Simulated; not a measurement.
# Si9Ru8: the cost of one run

Computed with an electronic-structure code (DFT PBE, scalar-relativistic, plane waves, PAW, unless a step's input says otherwise).

1 further run of the same task is left out (set aside as unsound or not needed).

**1. Starting point**

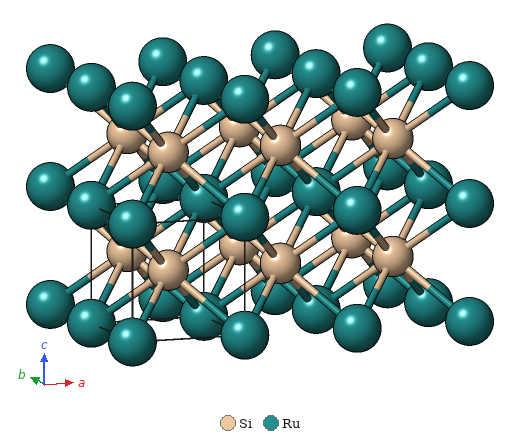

The starting structure, seen slightly off an axis (silicon light orange, ruthenium teal). 3×2×2 cells are drawn. Atoms on the faces are drawn again on the opposite ones.

As a file:

```xyz
2
Lattice="2.9360 0.0000 0.0000 0.0000 2.9360 0.0000 0.0000 0.0000 2.9360" Properties=species:S:1:pos:R:3 pbc="T T T"
Si    1.4680    1.4680    1.4680
Ru    0.0000    0.0000    0.0000
```

It goes back to an entry of the Materials Project, which need not be the stable form.

This cell was relaxed beforehand with the same method: volume 12.65 Å³/atom, gap on the mesh none (metal).

**2. The defect cell, relaxed**

The supercell's rows are 0 2 0; 0 0 -2; -2 0 0 in vectors of the relaxed cell. Atom 17 is the Si that will move.

input.yaml

```yaml
crystal:
  lattice:
    - [0.0, 5.8719394547, 0.0]
    - [0.0, 0.0, -5.8719394547]
    - [-5.8719394547, 0.0, 0.0]
  atoms:
    - { symbol: Si, position: [0.25, 0.25, 0.25] }
    - { symbol: Si, position: [0.25, 0.75, 0.25] }
    - { symbol: Si, position: [0.75, 0.25, 0.25] }
    - { symbol: Si, position: [0.75, 0.75, 0.25] }
    - { symbol: Si, position: [0.25, 0.25, 0.75] }
    - { symbol: Si, position: [0.25, 0.75, 0.75] }
    - { symbol: Si, position: [0.75, 0.25, 0.75] }
    - { symbol: Si, position: [0.75, 0.75, 0.75] }
    - { symbol: Ru, position: [0.5, 0.0, 0.5] }
    - { symbol: Ru, position: [0.5, 0.5, 0.5] }
    - { symbol: Ru, position: [0.0, 0.0, 0.5] }
    - { symbol: Ru, position: [0.0, 0.5, 0.5] }
    - { symbol: Ru, position: [0.5, 0.0, 1.0] }
    - { symbol: Ru, position: [0.5, 0.5, 1.0] }
    - { symbol: Ru, position: [0.0, 0.0, 1.0] }
    - { symbol: Ru, position: [0.0, 0.5, 1.0] }
    - { symbol: Si, position: [0.1333796495, 0.7508512711, -0.0279688254] }
basis:
  ecutwfc: 420
  xc_grid: 2
kpoints:
  mp_grid: { grid: [4, 4, 4], shift: [0.5, 0.5, 0.5] }
hamiltonian:
  xc: pbe
scf:
  occupations: { method: gaussian, width: 0.1 }
output:
  forces: true
  stress: false
  eigenvalues: true
  write_density: true
  write_potential: true
  elf: true
  volumetric_format: npy
relax:
  adjacent_minimum: "off"
  f_tol: 0.02
  max_steps: 60
```

Run with:

```sh
dft run input.yaml --threads 4 --pin off --max-ram 8192MiB --backend cpu --events-out ev --progress --plain --runs-dir out
```

What time and memory should one allow on 4 threads of Arm Neoverse V2, shared host?

About 4.3 min, with a peak of 1 GiB.
